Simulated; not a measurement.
Run report: HBr, geometry relaxation

- system: HBr
- method: RKS PBE0-D4/def2-TZVP

Figures and captions count atoms from 1; the log counts them from 0 in places.

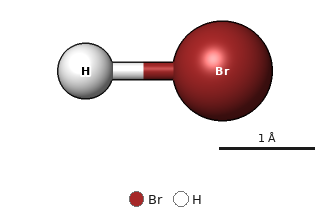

Figure 1. The structure as given in the input (ball-and-stick view, seen on its broad side). Bond lengths as drawn: Br–H 1.44 Å.

**Results in brief**

```csv
quantity,value
outcome,converged
total energy,−70054.5783 eV
mean-field energy,−70054.5728 eV
dispersion energy,−0.0055 eV
SCF solution under orbital rotations,stable
largest force (length of the vector) at the end,0.002 eV/Å
dipole moment,0.95 D
hardware,"4 threads of Arm Neoverse V2, 23 GiB of memory available, shared host"
wall time,0.85 s (CPU time 2.5 s)
peak memory,0.38 GiB
```

**The input**
```yaml
crystal:
  periodic: [false, false, false]
  atoms:
    - {symbol: Br, position_ang: [-0.393447, 0.346333, -2.606638]}
    - {symbol: H, position_ang: [0.062843, 0.063126, -1.266154]}
basis:
  gaussian: {orbitals: def2-TZVP}
hamiltonian: {xc: pbe0, dispersion: d4}
relax: {f_tol: 0.005, max_steps: 200}
```

Launched with:
```bash
dft run in.yaml --threads 4 --pin off --events-out ev --progress --plain --max-ram 9574MiB
```

**The program's output**
```
Functional definition: PBE0
  name "PBE0"
  cite "Adamo & Barone, J. Chem. Phys. 110, 6158 (1999) doi:10.1063/1.478522"
  cite "Perdew, Burke & Ernzerhof, Phys. Rev. Lett. 77, 3865 (1996) doi:10.1103/PhysRevLett.77.3865"
  parent pbe
  parameter a = 0.25
  parameter kappa = 0.804
  parameter beta = 0.06672455060314922
  exchange = (1 - a)*pbe_x(kappa = kappa, mu = beta*pi^2/3) + a*exact_x
  correlation = pbe_c(beta = beta)
457 factors; their error is unknown
mean field evaluation 1: about -70054.0204 eV, gradient 6.5e0 eV
mean field evaluation 2: about -70054.0845 eV, gradient 3.7e0 eV
mean field evaluation 4: about -70054.1256 eV, gradient 6.8e-2 eV
mean field evaluation 8: about -70054.5659 eV, gradient 1.7e-3 eV
mean field -70054.56585297 eV, -2574.4578104066 hartree, gradient 1.9e-5 eV, S^2 0.000000; 0 other end points of the search recorded, 0 dependent functions left out
the calculation of the forces begins
reference -70054.56587027 eV, -2574.4578110423 hartree; 18, 18 occupied and 36, 36 virtual orbitals, 457 factors
relax step   1: F+E_penalty+E_count = -70054.57138005 eV  Δ(F+E_penalty+E_count) = +0.000e0 eV  max|allowed force component| = 5.359e-1 eV/Å  Δτ_max = 0.0000 Å  (23 SCF iters, accepted)
these checks for a lower state are left out or cut short: starts, cluster_reference, orbital_swaps, neighbouring_geometries, increment
457 factors; their error is unknown
mean field evaluation 16: about -70054.1320 eV, gradient 1.4e-3 eV
mean field -70054.57261466 eV, -2574.4580588940 hartree, gradient 9.3e-6 eV, S^2 0.000000; 0 other end points of the search recorded, 0 dependent functions left out
the calculation of the forces begins
reference -70054.57263194 eV, -2574.4580595290 hartree; 18, 18 occupied and 36, 36 virtual orbitals, 457 factors
relax step   2: F+E_penalty+E_count = -70054.57813517 eV  Δ(F+E_penalty+E_count) = -6.755e-3 eV  max|allowed force component| = 8.588e-2 eV/Å  Δτ_max = 0.0100 Å  (28 SCF iters, accepted)
these checks for a lower state are left out or cut short: starts, cluster_reference, orbital_swaps, neighbouring_geometries, increment
457 factors; their error is unknown
mean field -70054.57278212 eV, -2574.4580650480 hartree, gradient 9.1e-6 eV, S^2 0.000000; 0 other end points of the search recorded, 0 dependent functions left out
the calculation of the forces begins
reference -70054.57279939 eV, -2574.4580656828 hartree; 18, 18 occupied and 36, 36 virtual orbitals, 457 factors
relax step   3: F+E_penalty+E_count = -70054.57830142 eV  Δ(F+E_penalty+E_count) = -1.662e-4 eV  max|allowed force component| = 1.681e-3 eV/Å  Δτ_max = 0.0018 Å  (29 SCF iters, accepted)
457 factors; their error is unknown
mean field evaluation 32: about -70054.1322 eV, gradient 1.2e-4 eV
```

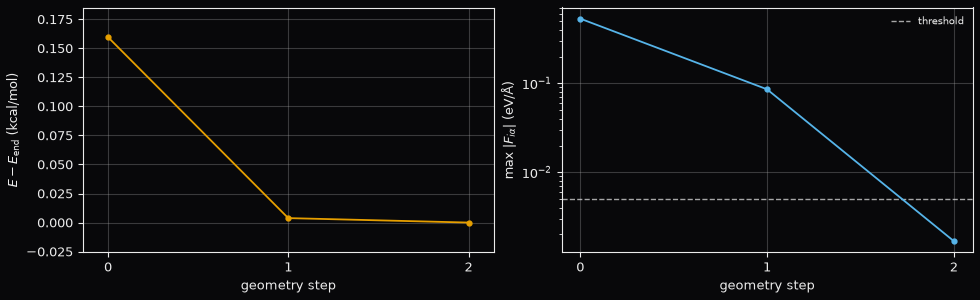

Figure 2. Progress of the relaxation, step by step (the first geometry is step 0 here and step 1 in the log). Over 2 geometry steps the energy falls by 0.16 kcal/mol. Largest force component: 0.54 eV/Å at the start, 0.0017 eV/Å at the end. The largest moves after the best rigid fit, 0.012 Å, are those of Br1 and H2. Largest moves by element: Br 0.012 Å, H 0.012 Å. Among the contacts that change: Br1–H2 1.444 → 1.420 Å. (Atoms are counted from 1 in the order of the input.)

```
mean field -70054.57278212 eV, -2574.4580650480 hartree, gradient 9.1e-6 eV, S^2 0.000000; 1 other end points of the search recorded, 0 dependent functions left out
the calculation of the forces begins
reference -70054.57279939 eV, -2574.4580656828 hartree; 18, 18 occupied and 36, 36 virtual orbitals, 457 factors
Total energy: -70054.57831869 eV, -2574.4582685133 hartree
Atom 0 at    -0.389722     0.344021    -2.595694 Å, force    -0.000572     0.000355    -0.001681 eV/Å
Atom 1 at     0.059118     0.065438    -1.277098 Å, force     0.000572    -0.000355     0.001681 eV/Å
Dipole moment:     0.062668    -0.038896     0.184106 e Å
```

**Trajectory as extended XYZ (Å, eV, eV/Å), 3 frames, from step=1 to step=3**
```
2
Properties=species:S:1:pos:R:3:forces:R:3 step=1 energy=-70054.57138
Br   -0.3934    0.3463   -2.6066    0.1824  -0.1132   0.5359
H     0.0628    0.0631   -1.2662   -0.1824   0.1132  -0.5359
2
Properties=species:S:1:pos:R:3:forces:R:3 step=2 energy=-70054.57814
Br   -0.3903    0.3444   -2.5974    0.0292  -0.0181   0.0859
H     0.0597    0.0651   -1.2754   -0.0292   0.0181  -0.0859
2
Properties=species:S:1:pos:R:3:forces:R:3 step=3 energy=-70054.57830
Br   -0.3897    0.3440   -2.5957   -0.0006   0.0004  -0.0017
H     0.0591    0.0654   -1.2771    0.0006  -0.0004   0.0017
```

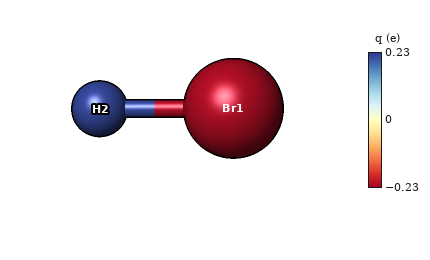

Figure 3. Mulliken charges, as the colour of each atom (ball-and-stick view, seen on its broad side; atoms are numbered from 1 in the order of the input; Mulliken charges depend strongly on the basis). By element: Br −0.22 and H +0.22 e.
